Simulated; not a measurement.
# Charge state 0 of O_i (8-fold void) in SiO2 (P3_221), part 2 of 2

Aim: the structure, spin and electronic states of O_i (8-fold void) in SiO2 (P3_221) with charge 0. The model is a cell of 72 host atoms with 1 O put in.

Plane-wave PAW DFT, PBEsol; relaxation and single points of a defect supercell.

So far: Starting point; Geometry, PBEsol.

## Step 2: Geometry, PBEsol (continued)

Level of this step: plane-wave PAW DFT, PBEsol; relaxation of all atoms of a defect supercell; PAW set soft_1.

The steps of the relaxation:

```tsv
step	energy less that of the first step (eV)	largest force component (eV/Å)
1	0.0000	4.1162
2	-2.0072	2.4361
3	-3.3056	0.6194
4	-3.4230	0.2960
5	-3.4656	0.2063
6	-3.4961	0.2627
7	-3.4877	0.5126
8	-3.5205	0.2380
9	-3.5259	0.1240
10	-3.5245	0.1137
11	-3.5275	0.0660
12	-3.5281	0.0261
13	-3.5276	0.0254
14	-3.5282	0.0113
```

Relaxation steps 7, 10, 13 were tried and not accepted.

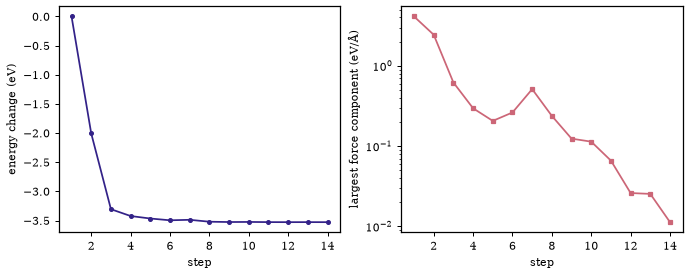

Energy and largest force along the relaxation.

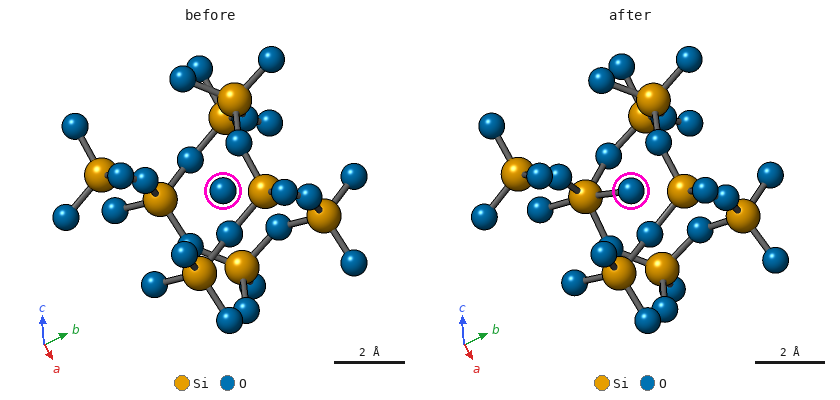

Before and after: the atoms that start within 5 Å of the centre. O73, which moves most, is ringed if it is among them.

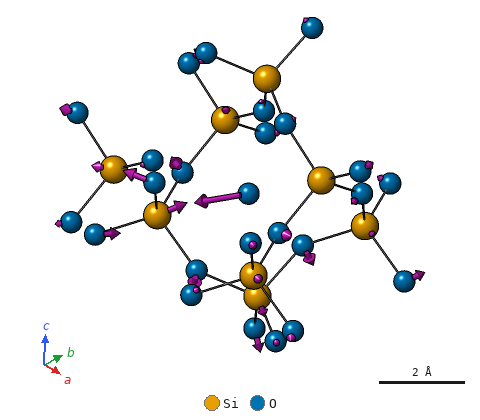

Displacements in the relaxation from the typed sites near the centre, exaggerated, the mean shift taken out; the longest in the cell stands for 0.46 Å.

The atoms that moved most (Å, from the sites as typed, ahead of the random displacement, the mean shift of all atoms taken out):

```tsv
atom	dx	dy	dz	length
O73	-0.349	-0.254	-0.148	0.456
O59	-0.149	-0.148	0.053	0.216
Si39	0.044	0.162	0.068	0.181
O45	-0.083	0.028	-0.148	0.172
O43	-0.160	0.008	0.046	0.167
O4	-0.007	0.079	-0.130	0.152
O58	0.041	0.139	0.006	0.145
O44	0.051	0.015	-0.125	0.135
```

The largest force component ends at 0.0113 eV/Å, within the tolerance of 0.02 eV/Å. The energy fell by 3.53 eV, counted from the randomly displaced start.

Neighbours of O73 at the end:

```tsv
atom	distance (Å)
Si39	1.871
O59	2.150
O45	2.226
O53	2.368
O4	2.511
O43	2.521
O7	2.715
O15	2.764
Si1	2.786
```

Among the atoms that came to bonding distance: Si39–O73 1.87 Å (from 2.48).

## Step 3: Levels and charges at this geometry

Defect states can disperse in a cell of this size, so the energy is taken again at a 2×2×2 shifted mesh, on the relaxed structure. This run also reports how far each state near the gap is spread, and the spin density at the nuclei.

The sampling is now a 2×2×2 shifted mesh.

q0_M2.point/input.yaml

```yaml
crystal:
  checkpoint: "../q0_M2.relax.run"
  host: checkpoint
basis:
  ecutwfc: 420
  xc_grid: 2
hamiltonian:
  xc: pbesol
  pseudopotentials: { kind: paw, paw: { folder: soft_1 }, xc_functional: pbe }
kpoints:
  mp_grid: { grid: [2, 2, 2], shift: [0.5, 0.5, 0.5] }
magnetization:
  spin_polarized: true
  initial_magnetization: 2
  spin_locking: { lock_magnetization: hard }
scf:
  occupations: { method: fermi_dirac, width: 0.01 }
  max_iter: 80
output:
  forces: true
  eigenvalues: true
  charged_corrections:
    epsilon: [2.49, 2.49, 2.52]
    static_epsilon: [4.63, 4.63, 4.85]
    defect_position: [1.0, 0.173757, 0.416667]
  eigenstates: { localisation: true }
  populations: true
  efg: {}
  band_densities: [{ bands: [v1, v1] }, { bands: [c1, c1] }]
  write_density: true
  write_potential: true
  volumetric_format: npy
  elf: true
checkpoint:
  read: "../q0_M2.relax.run"
  write: "../q0_M2.point.run"
  compress: false
  write_wavefunctions: false
  write_every: 100000
```

Launch:

```console
$ dft run input.yaml --threads 4 --pin off --max-ram 7536MiB --backend cpu --events-out ev --progress --plain --runs-dir out
```

Numbers of over 12 decimals in the logs are rounded to 6 here.

Output:

```text
[...]
crystal.checkpoint: the structure is that of <dir>, a `relax` run, at its step 14: its result, under pbesol at a charge of 0 e; 73 atoms read, 0 with a starting moment; crystal.structure_sha256 for this input is
[...]
Crystal: 73 atoms, lattice volume = 923.038 Å³
Basis set: ecut = 420 eV, 18049 PW (Γ), exchange–correlation on 144×144×150 points (8 copies of the dense FFT grid, shifted against one another)
Bands: 269, of which v1, the nominal top of the filled ones, is band 195 counted from 1 (194 counted from 0)
Symmetry: 1 space group operations
[...]
k-points: 4 of 8 (time reversal used)
[...]
Stability of the state it starts from, as read at its close in the collinear treatment: not read negative (Ritz values of 1 − χ₀K, real part plus size of imaginary part, from 0.97 to 1.4, by its mixing steps under no symmetry); [...]
Starting moments: Σ|m| = 2 μB on 73 of 73 sites; this step starts from the density that it was given
[...]
iter 1 solved again at ethr=4.29e-7 eV; its pass at ethr=3.10e-3 eV (dr2=1.67e-3 eV) is discarded
[...]
SCF iter   6: F=-42473.937294 eV  HF=-42473.937294 eV  |F-HF|=3.62e-8  |Δ(HF+E_count)|=   3.94e-8  Δρ=1.74e-6 (↑1.03e-6 ↓1.74e-6)  dr2=5.60e-8  dr2_m=3.15e-9  M=2.000 μB ∫|m|=2.110 μB  ethr=2.56e-11  ⟨swp⟩=12.2  Hψ=14752  notcnv=0
SCF 1 converged in 6 iterations: F = -42473.937294 eV  dr2 = 5.60e-8
[...]
SCF converged after 6 iterations
[...]
Magnetization: 2.0000 μB (196.0000 up, 194.0000 down)
Absolute magnetization: 2.1108 μB (∫|ρ↑−ρ↓|, with the PAW one-centre terms)
[...]
Per-site moments (μB) at R_I (Å): [(-0.000146601, 0.666441), (-2.2038837574833646e-5, 0.667389), (-9.997086301218248e-6, 0.664974), [... 70 left out ...]
Free energy (F): -42473.937294 eV
[...]
Internal energy: -42473.937294 eV  (E = F + TS)
E sigma→0 (E₀):  -42473.937294 eV
Fermi energy:    3.237413 (↑ 5.502692, ↓ 3.237413) eV
[...]
--- Forces (eV/Å), atoms counted from 1 ---
  atom   1  Si    -0.00342582    -0.00057800     0.00043011
  atom   2  Si    -0.00093590    -0.00298611     0.00039709
  [... 1 atom left out ...]
  atom   4  O     -0.00901603     0.00263099     0.00058961
  atom   5  O     -0.00050072    -0.00143839     0.00054560
  [... 1 atom left out ...]
  atom   7  O     -0.00424953     0.00051998     0.00377522
  [... 3 atoms left out ...]
  atom  11  Si     0.00198379    -0.00010964    -0.00179195
  [... 3 atoms left out ...]
  atom  15  O     -0.00059124    -0.00283888    -0.00267894
  [... 23 atoms left out ...]
  atom  39  Si    -0.00799543    -0.01910721    -0.01139344
  [... 5 atoms left out ...]
  atom  45  O      0.01533934     0.00729319     0.00825550
  [... 7 atoms left out ...]
  atom  53  O      0.00050970     0.00080837    -0.00070714
  [... 5 atoms left out ...]
  atom  59  O      0.00692951     0.00803816     0.00855809
  [... 13 atoms left out ...]
  atom  73  O      0.00337227    -0.01015847    -0.00617848
  max |Σ_I F_I| component: 2.10e-5 eV/Å
--- PAW observables at the nuclei: V_zz in 10²¹ V/m², potentials from the cell's mean, atoms counted from 1 ---
  [... 6 lines on atoms farther from the defect left out ...]
  atom   4  O  V_zz =    +9.159430   η = 0.1621   by run symmetry: allowed
            electrostatic potential = -618.582901 V   contact ρ = 2144.105315 e/Å³   contact ρ_s (e/Å³): all electrons +0.105810, valence +0.186449
  atom   5  O  V_zz =    +9.552030   η = 0.1847   by run symmetry: allowed
[...]
atom   7  O  V_zz =    +9.696848   η = 0.0676   by run symmetry: allowed
[...]
atom  11  Si V_zz =    +1.125118   η = 0.2819   by run symmetry: allowed
[...]
atom  15  O  V_zz =    +9.510002   η = 0.2227   by run symmetry: allowed
[...]
atom  39  Si V_zz =    -1.022058   η = 0.4523   by run symmetry: allowed
[...]
atom  45  O  V_zz =    +7.227169   η = 0.5607   by run symmetry: allowed
[...]
atom  53  O  V_zz =    +8.687285   η = 0.2298   by run symmetry: allowed
[...]
atom  59  O  V_zz =    +8.119567   η = 0.5536   by run symmetry: allowed
[...]
atom  73  O  V_zz =   -17.651650   η = 0.0502   by run symmetry: allowed
[...]
--- Band table (eV; the first three rows and the last of 8) ---
[...]
[... further k-points left out ...]
--- Löwdin populations: 73 sites ---
  site symbol       q [e]    m [muB]
     0     Si      2.3053    -0.0077
     1     Si      2.2962    -0.0001
  [... 1 atom left out ...]
     3      O      6.7180     0.0511
     4      O      6.7411     0.0001
  [... 1 atom left out ...]
     6      O      6.7373     0.0064
  [... 3 atoms left out ...]
    10     Si      2.2995    -0.0016
  [... 3 atoms left out ...]
    14      O      6.7356     0.0067
  [... 23 atoms left out ...]
    38     Si      2.3366    -0.0287
  [... 5 atoms left out ...]
    44      O      6.6676     0.1837
  [... 7 atoms left out ...]
    52      O      6.6965     0.1042
  [... 5 atoms left out ...]
    58      O      6.6658     0.2013
  [... 13 atoms left out ...]
    72      O      6.1897     1.4421
  spilling = 0.013632 (of n_electrons = 390.000000)
--- Band densities, each state counted as filled ---
  window                                       electrons  max residual (eV)  cut levels
  bands: [v1, v1]                    1.000000 + 1.000000             4.6e-4           0
  bands: [c1, c1]                    1.000000 + 1.000000             3.9e-4           0
```

Wall time 2.8 min (4 threads of Arm Neoverse V2, shared host); peak memory 4.8 GiB.

Under PBEsol at a 2×2×2 shifted mesh the largest force component on this structure is 0.02 eV/Å.

States next to the filling edge at the first k-point, on the run's own zero (eigenstates.tsv). The participation number counts the atoms that a state is spread over, of 73; bands count from 0.

```tsv
spin	band	energy (eV)	occupation	participation	largest share on	share
down	188	2.217	1.00	43.1	O17	0.05
down	189	2.253	1.00	37.8	O17	0.05
down	190	2.286	1.00	38.5	O22	0.06
down	191	2.321	1.00	21.9	O58	0.12
down	192	2.366	1.00	9.9	O58	0.25
down	193	2.594	1.00	4.6	O73	0.42
down	194	3.873	0.00	2.2	O73	0.65
down	195	4.044	0.00	2.2	O73	0.66
down	196	8.940	0.00	68.6	O33	0.02
down	197	9.586	0.00	50.8	O31	0.03
down	198	9.653	0.00	50.2	O67	0.04
up	190	2.216	1.00	39.2	O54	0.05
up	191	2.238	1.00	31.3	O45	0.08
up	192	2.258	1.00	40.1	O73	0.05
up	193	2.297	1.00	41.7	O22	0.05
up	194	2.335	1.00	22.5	O60	0.11
up	195	2.497	1.00	8.2	O58	0.27
up	196	8.928	0.00	68.8	O33	0.02
up	197	9.579	0.00	51.3	O31	0.03
up	198	9.635	0.00	51.0	O67	0.04
up	199	9.797	0.00	64.2	O13	0.03
up	200	10.223	0.00	61.7	O18	0.03
```

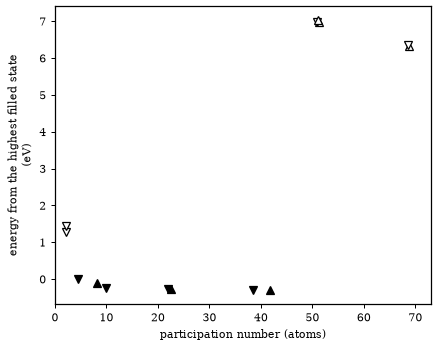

States next to the filling edge at the first k-point: energy against spread. Filled marks are occupied, open marks empty; triangles up and down are the spins.

Under PBEsol at the first k-point of a 2×2×2 shifted mesh, the highest filled state is spin down, spread over 5 of 73 atoms, and the lowest empty one, 1.28 eV above it, is spin down, spread over 2 of 73 atoms.

Valence electrons by atom (Löwdin), nearest atoms first, with the excess over far atoms of the same element, which can also hold differences between inequivalent host sites (the log counts sites from 0):

```tsv
atom	distance from the centre (Å)	electrons	excess
O73	0.45	6.190	-0.551
O53	2.31	6.696	-0.045
Si39	2.32	2.337	0.040
O7	2.40	6.737	-0.004
O15	2.42	6.736	-0.006
O4	2.43	6.718	-0.023
O59	2.47	6.666	-0.075
Si11	2.48	2.300	0.002
```

The largest moments in the atoms' spheres: O73 1.21, O59 0.16, O45 0.15, O53 0.09, O4 0.04, O58 0.01 μB.

Contact couplings A = (2/3) μ0 ge μB gN μN ρs / (2S h), for each element's most abundant magnetic isotope:

```tsv
atom	isotope	distance from the centre (Å)	contact spin density (e/Å³)	A (MHz)
O59	17O	2.47	0.606	-27.2
Si39	29Si	2.32	-0.246	16.2
O73	17O	0.45	0.304	-13.6
O53	17O	2.31	0.214	-9.6
O4	17O	2.43	0.106	-4.8
O45	17O	2.54	0.0409	-1.8
O43	17O	2.89	-0.0358	1.6
Si1	29Si	2.88	-0.0229	1.5
Si10	29Si	2.80	-0.0217	1.4
O61	17O	4.70	0.0298	-1.3
```

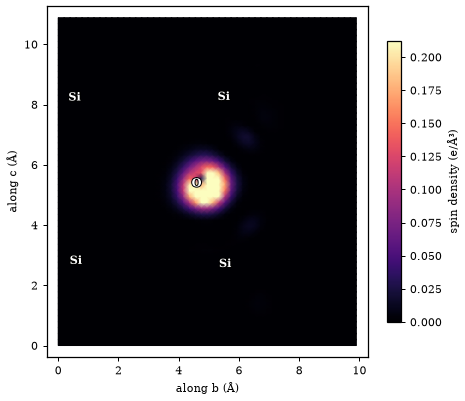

Spin density in the bc plane at fractional x = 1.000, through the centre, with atoms of Si and O within 0.45 Å of it.

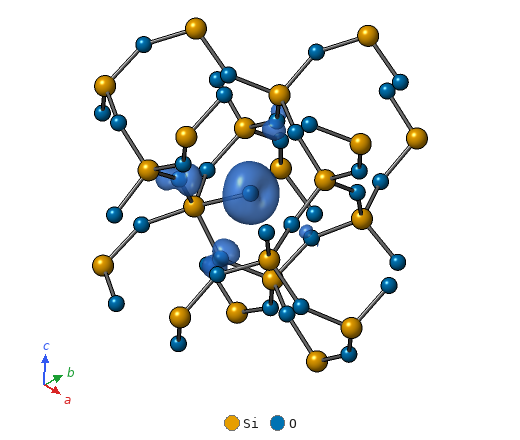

Surface of spin density = 0.11 e/Å³, which holds about 70 % of the integral of its size. Atoms within 5.5 Å of the centre are drawn.

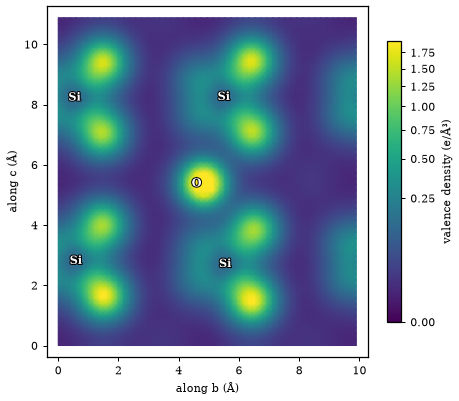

Valence density in the bc plane at fractional x = 1.000, through the centre, with atoms of Si and O within 0.45 Å of it. It is the smooth field of the valence electrons, not physical close to the nuclei. The colour scale is stretched toward low values.

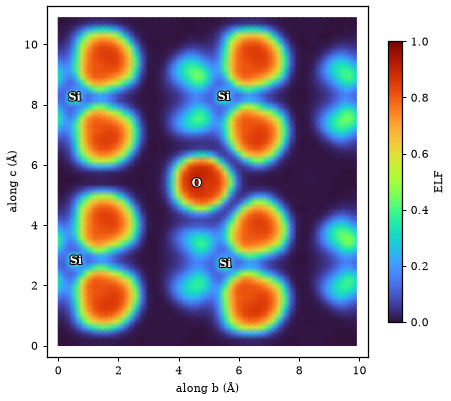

ELF in the bc plane at fractional x = 1.000, through the centre, with atoms of Si and O within 0.45 Å of it. It is the smooth field of the valence electrons, not physical close to the nuclei.

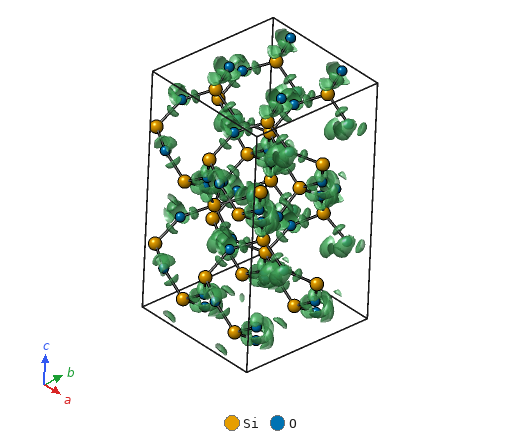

Surface of ELF = 0.83.

## Step 4: Summary of results

| Quantity | Value |
| --- | --- |
| charge | 0 |
| total moment | 2.00 μB, locked in the input |
| energy over the lowest state of this charge, uncorrected | 1.20 eV |
| energy gained in the first finished relaxation of this state as set up | 3.53 eV, from the start as set up |
| largest displacement from the places given at the start | 0.46 Å |
| neighbours of O73 | Si 1.87, O 2.15, O 2.23, O 2.37, O 2.51, O 2.52 Å |
| highest filled state at the first k-point | spin down, spread over 5 of 73 atoms |
| lowest empty state at the first k-point | 1.28 eV above it, spin down, spread over 2 of 73 atoms |
| largest moment in an atom's sphere | 1.21 μB on O73 |
| largest contact hyperfine coupling | -27 MHz (17O, O59) |

At charge 0 the cell relaxes by 3.53 eV from its start (a figure that depends in part on that start) in its first finished relaxation; after the last one (PBEsol) atoms stand up to 0.46 Å from the places given at the start; at the first k-point the highest filled state is spread over 5 of 73 atoms and the lowest empty one lies 1.28 eV above it. Another run of this charge, with another spin or start, lies 1.20 eV lower under PBEsol at a 2×2×2 shifted mesh, so this is not the ground state. The energy fell by 3.528 eV from the randomly displaced start; against the sites as typed, O73 ends farthest off, by 0.46 Å, once the mean shift is taken out. Limits: PBEsol makes the gap too small and tends to spread out bound carriers.

[Logs are printed without paths, hosts, clocks, repeated set-up lines and the standing remarks that a program may print on its own settings, such as how far it seeks lower states.]

[Hosts, paths, dates, database ids (printed as entryN), source tags and the programs' standing remarks are cut or masked in the printed files.]

[A defect's name tells the site on which it was built; relaxed atoms can leave that site.]

[For some hosts the program warned that the k-mesh of the response run may be too coarse for force constants and the static dielectric constant; such warnings are not shown here.]
